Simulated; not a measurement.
# Quasiparticle gap of InSe (layers cut from the bulk crystal), part 2 of 2

How far does one-shot GW move the PBE gap of InSe (layers cut from the bulk crystal)?

PBE, then G0W0 on it, plane waves, PAW. Known limits of the many-body steps: finite bands, screening cutoff and k mesh; no spin-orbit coupling in G0W0; d shells not analysed; screening cutoff under 40 eV in some runs.

So far. Step 2 (Relaxation): The program's warnings for this run: band table not solved further. Step 3 (The PBE band structure): Over mesh and path the gap is 1.622 eV, from k = (0.100, 0.100, 0.000) to k = Γ. The least direct gap found is 1.693 eV, at k = Γ. On the 6×6×1 mesh alone the same run gives 1.625 eV, so that mesh misses an edge of PBE: 1.625 − 1.622 = +0.003 eV.

In doubt: masses and optical values from hybrid runs of this build are listed as unsure (in some of the runs), which bears on the screening that GW takes from such a start.

## (4) One-shot GW

G0W0 replaces the xc potential by a self-energy built once from the orbitals of the start. Levels are corrected in the window of bands that the input names, at points of the mesh.

This step: G0W0 on PBE, plane waves, PAW.

input.yaml

```yaml
crystal:
  lattice:
    - [4.0283608186, 0.0, 0.0]
    - [-2.0141804093, 3.4886628045, 0.0]
    - [0.0, 0.0, 34.0]
  atoms:
    - { symbol: Se, position: [0.3333333333, 0.6666666667, 0.4208345916] }
    - { symbol: In, position: [0.6666666667, 0.3333333333, 0.4589064024] }
    - { symbol: In, position: [0.6666666667, 0.3333333333, 0.5410935976] }
    - { symbol: Se, position: [0.3333333333, 0.6666666667, 0.5791654084] }
  periodic: [true, true, false]
kpoints:
  mp_grid: { grid: [6, 6, 1] }
hamiltonian:
  xc: pbe
scf:
  occupations: { method: fixed }
  convergence: { dr2_threshold: 1.0e-10 }
gw:
  n_empty_bands: 776
  ecut_chi: 80.0
  qp_bands: [v2, c2]
  qp_kpoints: band_edges
  screening: { model: contour_deformation }
```

Started as:

```bash
> dft run input.yaml --threads 3 --pin off --max-ram 92160MiB --backend cuda --events-out ev --progress --plain --runs-dir out --devices 1 --max-vram 13GiB  # rebuilt from the run's record
```

Numbers of over 12 decimals in the logs are rounded to 6 here.

Output:

```text
GPUs: using 1 of 1 available (devices: 1).
[...]
GPU FFT provider: cuFFT
GPU libraries: cuBLAS 13.8.2, cuFFT 12.4.0, cuSOLVER 12.3.4
Crystal: 4 atoms, lattice volume = 477.822 Å³
Basis set: ecut = 420 eV, 9353 PW (Γ)
Bands: 35, of which v1, the nominal top of the filled ones, is band 29 counted from 1 (28 counted from 0)
Symmetry: 12 space group operations
[...]
k-points: 7 of 36 (time reversal used)
[...]
GPU buffer pool allocated for 174960 grid points (all kernels)
[...]
SCF iter   1: F=—  HF=-22135.921318 eV  |F-HF|=—  |Δ(HF+E_count)|=         —  Δρ=1.03e-3  dr2=1.07e-2  ethr=1.77e-3  ⟨swp⟩=6.9  Hψ=996  notcnv=0  defer=28
[...]
SCF iter   9: F=-22135.920506 eV  HF=-22135.920506 eV  |F-HF|=2.84e-10  |Δ(HF+E_count)|=   4.95e-9  Δρ=1.13e-7  dr2=4.71e-11  ethr=1.00e-12  ⟨swp⟩=19.7  Hψ=1443  notcnv=0
SCF 1 converged in 9 iterations: F = -22135.920506 eV  dr2 = 4.71e-11
[...]
the band table was solved once the SCF had ended and its energy, with any forces and stress, was formed, with the checks that follow a solve (1296 applications of the Hamiltonian). They found nothing against the state; the energy, forces and stress were not computed again (output.eigenvalues in the input reference)
[...]
G₀W₀ screening: q 1/7
[... further progress lines ...]
SCF converged after 9 iterations
Free energy (F): -22135.920506 eV
[...]
Internal energy: -22135.920506 eV  (E = F + TS)
E sigma→0 (E₀):  -22135.920506 eV
Fermi energy:    -5.989695 eV
[...]
--- Band table (eV; the first three rows and the last of 7) ---
  k-point 0: bands = [... 25 lower, -6.4380, -6.3644, -6.3644, -6.0582, -4.3649, -3.1480, -0.9145 (-0.9145°), -0.9145 (-0.9145°), ... 2 higher]
  k-point 1: bands = [... 25 lower, -7.3828, -6.7430, -6.6352, -5.9897, -3.4505, -2.4826, -1.5786 (-1.5786°), -0.7128 (-0.7128°), ... 2 higher]
  k-point 2: bands = [... 25 lower, -7.6798, -7.2543, -7.0964, -6.3291, -3.4726, -3.3491, -1.4467, -1.1607, ... 2 higher]
  k-point 6: bands = [... 25 lower, -8.7162, -7.7044, -7.2465, -7.0576, -3.4140, -2.8801, -1.9427, -0.9336, ... 2 higher]
  ° read free of the cell's end (the report's vacuum.weakly_bound_levels)
--- G₀W₀: contour deformation, 7 samples at zero and on the imaginary axis and 2 off it, 36 q-points, 776 empty bands' worth ---
  eigenvalues of the whole cell's RPA ε∞ on this k-mesh (on a slab, of 1 + 4πα/V) = 1.2069, 2.7271, 2.7271; static W/v taken at q = 0 is 0.544760
  gw.qp_kpoints: band_edges: 6 of 7 stored k-points solved, in 1 pass; an edge of the gap read off the rows below is read off those points alone
    valence top: of the k-points left out ik 5 came nearest to being solved in a further pass, in band 29 (counted from 1, as in the quasiparticle table): it holds the edge there only if its correction is more favourable than any solved in that band by at least 0.709 eV; those differ by 0.076 eV
    conduction bottom: of the k-points left out ik 5 came nearest to being solved in a further pass, in band 30 (counted from 1, as in the quasiparticle table): it holds the edge there only if its correction is more favourable than any solved in that band by at least 0.962 eV; those differ by 0.359 eV
    ik  band        ε_KS         Σx   Σc(E_QP)       V_xc       Z   E_QP_lin       E_QP  E_QP is
     0    28     -6.3644   -17.9149     1.6353   -15.6139  0.7363    -7.0424    -7.0299  root
     0    29     -6.0582   -15.2784     1.2550   -13.2962  0.7417    -6.8000    -6.7854  root
     0    30     -4.3649    -9.9051    -2.8587   -13.2426  0.7723    -3.8819    -3.8861  root
     0    31     -3.1480    -8.1287    -3.4704   -12.1055  0.7773    -2.6366    -2.6416  root
     1    28     -6.6352   -17.7022     1.7171   -15.2952  0.7335    -7.3393    -7.3251  root
     1    29     -5.9897   -15.5535     1.2430   -13.5818  0.7435    -6.7328    -6.7185  root
     1    30     -3.4505   -10.6466    -3.1217   -14.3401  0.7610    -2.8713    -2.8787  root
     1    31     -2.4826    -7.4130    -3.6109   -11.4969  0.7685    -2.0034    -2.0096  root
     2    28     -7.0964   -17.4281     1.8784   -14.8244  0.7275    -7.8391    -7.8218  root
     2    29     -6.3291   -15.5853     1.2672   -13.5737  0.7426    -7.0892    -7.0735  root
     2    30     -3.4726    -7.1534    -3.2000   -10.7083  0.7753    -3.1150    -3.1178  root
     2    31     -3.3491   -10.1686    -3.3421   -14.0995  0.7629    -2.7522    -2.7604  root
     3    28     -7.2986   -17.3250     1.9504   -14.6366  0.7247    -8.0555    -8.0365  root
     3    29     -6.9117   -14.9345     1.3635   -12.7843  0.7394    -7.7183    -7.6984  root
     3    30     -3.6647    -9.8285    -3.2617   -13.6456  0.7684    -3.1027    -3.1094  root
     3    31     -3.6575    -7.8328    -3.0413   -11.2148  0.7715    -3.3142    -3.3167  root
     4    28     -7.3277   -17.0662     1.8973   -14.4342  0.7241    -8.0819    -8.0624  root
     4    29     -6.1154   -15.7862     1.2596   -13.7954  0.7433    -6.8611    -6.8465  root
     4    30     -2.9336   -11.0079    -3.4371   -15.0950  0.7527    -2.2723    -2.2836  root
     4    31     -2.6511    -7.5431    -3.3855   -11.3314  0.7657    -2.2442    -2.2484  root
     6    28     -7.2465   -16.8278     2.1537   -13.9260  0.7078    -8.0190    -7.9945  root
     6    29     -7.0576   -14.8603     1.2710   -12.7865  0.7465    -7.8797    -7.8604  root
     6    30     -3.4140    -6.9279    -3.0834   -10.3020  0.7731    -3.1215    -3.1234  root
     6    31     -2.8801   -10.3925    -3.5421   -14.5777  0.7587    -2.2265    -2.2370  root
```

Run time: 35 s. Hardware: 1 × NVIDIA H100 80GB HBM3 (shared by 6 runs) with 3 threads of AMD EPYC 7R13 (Zen 3), shared host; peak memory 2.9 GiB; 42 s of CPU time.

Numbers from this step:

```yaml
bands_summed: 805
plane_waves_in_the_screening_matrix: 727
q_points_in_the_mesh: 36
g0w0_gap_over_the_corrected_points: 2.832 eV
k_of_the_valence_top: 0, 0.1667, 0
k_of_the_conduction_bottom: 0, 0, 0
starting_gap_on_the_mesh: 1.625 eV
z_at_the_valence_top: 0.7435
z_at_the_conduction_bottom: 0.7723
least_direct_g0w0_gap_over_the_corrected_points: 2.899 eV
```

Over 6 of 7 irreducible mesh points the G0W0 gap is 2.832 eV, from k = (0.000, 0.167, 0.000) to k = Γ. The PBE gap of this run on the mesh is 1.625 eV. The two states that bound the G0W0 gap lie that far apart at the start, so the correction of the gap is 2.832 − 1.625 = +1.207 eV.

Labels follow the order of the start: v1 is the top filled band, c1 the lowest empty one; levels that stay degenerate share a row, the window can cut a multiplet, doubted levels are not marked in this list, bands outside the window were not corrected, and the list may be a part of the corrected levels. Levels before and after the correction, in eV, zero at the valence-band top of each column:

```csv
,conduction bottom,valence top
Kohn-Sham,1.62,0.00
G0W0,2.83,0.00
```

```csv
,level,occupation,energy (eV)
Kohn-Sham,Γ v2,2,-0.375
Kohn-Sham,Γ v1,2,-0.069
Kohn-Sham,Γ c1,0,1.625
Kohn-Sham,Γ c2,0,2.842
Kohn-Sham,(0 0.167 0) v2,2,-0.646
Kohn-Sham,(0 0.167 0) v1,2,0.000
Kohn-Sham,(0 0.167 0) c1,0,2.539
Kohn-Sham,(0 0.167 0) c2,0,3.507
G0W0,Γ v2,2,-0.311
G0W0,Γ v1,2,-0.067
G0W0,Γ c1,0,2.832
G0W0,Γ c2,0,4.077
G0W0,(0 0.167 0) v2,2,-0.607
G0W0,(0 0.167 0) v1,2,0.000
G0W0,(0 0.167 0) c1,0,3.840
G0W0,(0 0.167 0) c2,0,4.709
```

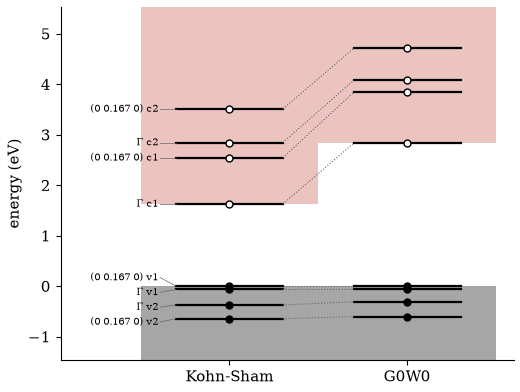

Levels before and after the correction. Shaded: valence and conduction bands. Filled marks are occupied levels, open marks empty ones.

The parts of the quasiparticle energy for the two states that bound the G0W0 gap, in eV on the run's own scale (QP = start + Σx + Σc − Vxc, with Σc at the quasiparticle energy):

```csv
edge,k,band,start,Σx,Σc,Vxc,Z,QP
valence top,"(0.000, 0.167, 0.000)",29,−5.990,−15.553,1.243,−13.582,0.744,−6.718
conduction bottom,Γ,30,−4.365,−9.905,−2.859,−13.243,0.772,−3.886
```

## (5) Spin-orbit coupling in PBE

This run has two-component orbitals with spin-orbit coupling.

This step: DFT, PBE with spin-orbit coupling, plane waves, PAW.

input.yaml, the sections that differ from step 4:

```yaml
kpoints:
  mp_grid: { grid: [6, 6, 1] }
  band_path:
    path:
      - [0, 0, 0]
      - [0.5, 0, 0]
      - [0.3333333333333, 0.3333333333333, 0]
      - [0, 0, 0]
    npoints: 10
scf:
  occupations: { method: fixed }
  n_extra_bands: 10
magnetization:
  noncollinear: true
  spin_orbit: true
output:
  eigenvalues: true
  forces: true
  stress: true
# crystal, hamiltonian: as in step 4
# gw: removed
```

Output:

```text
[...]
GPUs: using 1 of 1 available (devices: 1).
[...]
non-collinear run that drives no moment, with spin-orbit: no starting moment large enough to seed its density (crystal.atoms[].spin), no starting occupations that ask for one, no magnetisation constraint and no magnetic field, so the semilocal B_xc is pinned to zero
[...]
GPU FFT provider: cuFFT
GPU libraries: cuBLAS 13.8.2, cuFFT 12.4.0, cuSOLVER 12.3.4
Crystal: 4 atoms, lattice volume = 477.822 Å³
Basis set: ecut = 420 eV, 9353 PW (Γ), exchange–correlation on 54×54×480 points (8 copies of the dense FFT grid, shifted against one another)
Bands: 68, of which v1, the nominal top of the filled ones, is band 58 counted from 1 (57 counted from 0)
Symmetry: 12 space group operations + 12 with time reversal
[...]
k-points: 7 of 36 (time reversal used)
Projection manifold: j_resolved (fully-relativistic pseudo-atomic orbitals)
[...]
GPU buffer pool allocated for 174960 grid points (all kernels)
[...]
SCF iter   1: F=—  HF=-22140.564489 eV  |F-HF|=—  |Δ(HF+E_count)|=         —  Δρ=1.49e-2  dr2=2.02e0  dr2_m=0.00e0 (ungated)  ethr=3.10e-3  |M|=0.00e0 ∫|m|=0.00e0 μB  |m|>n=0.0e0 m-floor=0.0e0 τ_xc=0.0e0  β_m=0.30  ⟨swp⟩=7.6  Hψ=2357  notcnv=0  defer=42
[...]
spin=Noncollinear: Resta preconditioning applied to the charge; magnetization (m_x, m_y, m_z) channels mix plain (no charge-response kernel on spin).
SCF iter   2: F=—  HF=-22140.138031 eV  |F-HF|=—  |Δ(HF+E_count)|=   4.26e-1  Δρ=8.71e-3  dr2=4.23e-1  dr2_m=0.00e0 (ungated)  ethr=3.10e-3  |M|=0.00e0 ∫|m|=0.00e0 μB  |m|>n=0.0e0 m-floor=0.0e0 τ_xc=0.0e0  β_m=0.39  ⟨swp⟩=2.7  Hψ=612  notcnv=0  defer=42
[...]
SCF iter   9: F=-22140.094293 eV  HF=-22140.094293 eV  |F-HF|=3.14e-9  |Δ(HF+E_count)|=   5.21e-9  Δρ=1.88e-6  dr2=1.30e-8  dr2_m=0.00e0 (ungated)  ethr=1.72e-10  |M|=0.00e0 ∫|m|=0.00e0 μB  |m|>n=0.0e0 m-floor=0.0e0 τ_xc=0.0e0  ⟨swp⟩=24.0  Hψ=3457  notcnv=0
SCF 1 converged in 9 iterations: F = -22140.094293 eV  dr2 = 1.30e-8
[...]
SCF converged after 9 iterations
Magnetization: |M| = 0.0000 μB,  M = (+0.0000, +0.0000, +0.0000) μB
Absolute magnetization: 0.0000 μB (∫|m|)
  site 0: m = (+0.0000, +0.0000, +0.0000) μB, |m| = 0.0000 μB  (R = 1.10 Å)
  site 1: m = (+0.0000, +0.0000, +0.0000) μB, |m| = 0.0000 μB  (R = 1.10 Å)
  site 2: m = (+0.0000, +0.0000, +0.0000) μB, |m| = 0.0000 μB  (R = 1.10 Å)
  site 3: m = (+0.0000, +0.0000, +0.0000) μB, |m| = 0.0000 μB  (R = 1.10 Å)
Free energy (F): -22140.094293 eV
[...]
Internal energy: -22140.094293 eV  (E = F + TS)
E sigma→0 (E₀):  -22140.094293 eV
Fermi energy:    -5.963052 eV
[...]
--- Forces (eV/Å), atoms counted from 1 ---
  atom   1  Se     0.00000000     0.00000000    -0.06981667
  atom   2  In     0.00000000    -0.00000000    -0.05500733
  atom   3  In     0.00000000    -0.00000000     0.05500733
  atom   4  Se     0.00000000     0.00000000     0.06981667
  max |Σ_I F_I| component: 1.62e-17 eV/Å
--- 2D stress c σ (N/m, compression-positive) ---
        1.077867       0.000000       0.000000
        0.000000       1.077867       0.000000
        0.000000       0.000000       0.000000
  P = ½ c Tr σ = 1.0779 N/m
--- Band table (eV; the first three rows and the last of 7) ---
  k-point 0: bands = [... 54 lower, -6.2195, -6.2195, -5.9907, -5.9907, -4.3566, -4.3566, -3.1553, -3.1553, ... 6 higher]
  k-point 1: bands = [... 54 lower, -6.6424, -6.6424, -5.9631, -5.9631, -3.4425, -3.4425, -2.4929, -2.4929, ... 6 higher]
  k-point 2: bands = [... 54 lower, -7.1093, -7.1093, -6.3110, -6.3110, -3.4750, -3.4750, -3.3385, -3.3385, ... 6 higher]
  k-point 6: bands = [... 54 lower, -7.2767, -7.2203, -7.1003, -7.0068, -3.4193, -3.3955, -2.9460, -2.8090, ... 6 higher]
  ° read free of the cell's end (the report's vacuum.weakly_bound_levels)
```

The job ended after 11 s (1 × NVIDIA H100 80GB HBM3 (shared by 6 runs) with 3 threads; peak memory 1.8 GiB).

This step gave:

* filled bands: 58
* gap: 1.599 eV
* valence top at: k = (0.067, 0.067, 0.000)
* conduction bottom at: Γ
* least direct gap: 1.634 eV
* cell height: 34 Å
* thickness between outer atoms: 5.383 Å
* ionisation potential (top face): 5.955 eV
* electron affinity (top face): 4.357 eV

Over mesh and path the gap is 1.599 eV, from k = (0.067, 0.067, 0.000) to k = Γ. The least direct gap found is 1.634 eV, at k = Γ. On the 6×6×1 mesh alone the same run gives 1.606 eV, so that mesh misses an edge of PBE+SOC: 1.606 − 1.599 = +0.007 eV. PBE+SOC against PBE: 1.599 − 1.622 = −0.023 eV. Mesh, set of files and cutoff are the same, but the valence top lies at another k point, so this need not be the shift of one pair of states.

## (6) Side by side

Each gap is the least one over the points named; times are wall times on shared hosts, not benchmarks. A G0W0 time includes the run's own self-consistent start. Rows marked * are further runs, not shown as steps, whose inputs differ from the G0W0 step on the same start in the columns given; solver thresholds can differ too.

```csv
level,mesh,"files, cutoff","bands summed, screening",points,gap (eV),valence top,conduction bottom,least direct gap (eV),time
PBE,6×6×1,"soft_2 PAW, 420 eV",-,mesh and path,1.622,"(0.100, 0.100, 0.000)",Γ,1.693,12 s
PBE+SOC,6×6×1,"soft_2 PAW, 420 eV",-,mesh and path,1.599,"(0.067, 0.067, 0.000)",Γ,1.634,11 s
G0W0@PBE*,6×6×1,"soft_2 PAW, 420 eV","156, 24 eV",6 of 7 irreducible mesh points,2.835,"(0.000, 0.167, 0.000)",Γ,2.939,15 s
G0W0@PBE*,6×6×1,"soft_2 PAW, 420 eV","389, 48 eV",6 of 7 irreducible mesh points,2.818,"(0.000, 0.167, 0.000)",Γ,2.898,31 s
G0W0@PBE,6×6×1,"soft_2 PAW, 420 eV","805, 80 eV",6 of 7 irreducible mesh points,2.832,"(0.000, 0.167, 0.000)",Γ,2.899,35 s
G0W0@PBE*,6×6×1,"soft_2 PAW, 420 eV","1455, 120 eV",6 of 7 irreducible mesh points,2.826,"(0.000, 0.167, 0.000)",Γ,2.888,2 min
G0W0@PBE*,9×9×1,"soft_2 PAW, 420 eV","389, 48 eV",10 of 12 irreducible mesh points,2.874,"(0.111, 0.111, 0.000)",Γ,2.960,90 s
G0W0@PBE*,3×3×1,"soft_2 PAW, 420 eV","389, 48 eV",2 of 3 irreducible mesh points,2.290,Γ,Γ,2.290,17 s
```

## (7) Results

| Property | Result |
| --- | --- |
| PBE gap over mesh and path | 1.622 eV, from k = (0.100, 0.100, 0.000) to k = Γ |
| G0W0@PBE gap over 6 of 7 irreducible mesh points | 2.832 eV, from k = (0.000, 0.167, 0.000) to k = Γ |
| PBE+SOC gap over mesh and path | 1.599 eV |
| GW settings | 6×6×1 mesh, 776 empty bands, screening to 80 eV |
| known limits | finite bands, screening cutoff and k mesh; no spin-orbit coupling in G0W0; d shells not analysed; screening cutoff under 40 eV in some runs |

In words: Over 6 of 7 irreducible mesh points the G0W0 gap is 2.832 eV, from k = (0.000, 0.167, 0.000) to k = Γ. The PBE gap of this run on the mesh is 1.625 eV. The two states that bound the G0W0 gap lie that far apart at the start, so the correction of the gap is 2.832 − 1.625 = +1.207 eV. The valence state moves by −6.718 − (−5.990) = −0.728 eV and the conduction state by −3.886 − (−4.365) = +0.479 eV, on the run's own scale; with 156 bands the edge states move by −0.229 and +0.981 eV, so the split between the edges depends on the bands and cutoff. Over mesh and path, PBE puts the valence top at k = (0.100, 0.100, 0.000), where no G0W0 correction was computed. The G0W0 gap over the whole zone is therefore not known from this run; at its settings it can only be equal to or under the 2.832 eV found, and no correction is carried over from another point. For the start itself the gap is 1.622 eV over mesh and path and 1.625 eV on the mesh of the G0W0 run. From 156 bands and 24 eV to 1455 bands and 120 eV the gap moves by 2.826 − 2.835 = −0.009 eV (rung by rung 2.835, 2.818, 2.832, 2.826 eV); bands and screening cutoff rise together, so their parts are not told apart. The gap turns back along the series (2.835, 2.818, 2.832, 2.826 eV), so no line is drawn and the limit is not known. With the 9×9×1 mesh in place of the 6×6×1 mesh and all else as in the G0W0@PBE row with 389 bands, the gap differs by 2.874 − 2.818 = +0.056 eV, and that of the start by 1.628 − 1.625 = +0.003 eV; an edge lies at another k point, so this need not be the shift of one pair of states. With the 3×3×1 mesh in place of the 6×6×1 mesh and all else as in the G0W0@PBE row with 389 bands, the gap differs by 2.290 − 2.818 = −0.528 eV, and that of the start by 1.686 − 1.625 = +0.061 eV; an edge lies at another k point, so this need not be the shift of one pair of states. G0W0 on other starts in this series, not shown as steps and not all at these settings: 3.312 eV on HSE06 (6×6×1, soft_2 PAW, 389 bands, 48 eV). PBE+SOC against PBE: 1.599 − 1.622 = −0.023 eV. Mesh, set of files and cutoff are the same, but the valence top lies at another k point, so this need not be the shift of one pair of states. What spin-orbit coupling does to the G0W0 levels was not computed, so no sum with the G0W0 gap is formed. The G0W0 runs are scalar-relativistic. One-shot GW is known to converge slowly in bands for compounds with shallow d shells. The cell holds In; the filling of the d shell and its place against the gap were not analysed here. G0W0 is shown with one set of atomic data (soft_2 PAW), so the error from the files is not known here. A screening cutoff under 40 eV is crude: G0W0@PBE with 156 bands at 24 eV.

[Paths, hosts, dates, memory and timing lines, banners, echoed tables and standing remarks are left out of the program output.]

[Logs are printed without paths, hosts, clocks, repeated set-up lines and the standing remarks that a program may print on its own settings, such as how far it seeks lower states.]

[Runs of the session that timed out or met a known fault of the program may be left out.]

[Cells called generated may have been cut or substituted from an entry of the Crystallography Open Database or the Materials Project.]

[Hosts, paths, dates, database ids (printed as entryN), source tags and the programs' standing remarks are cut or masked in the printed files.]
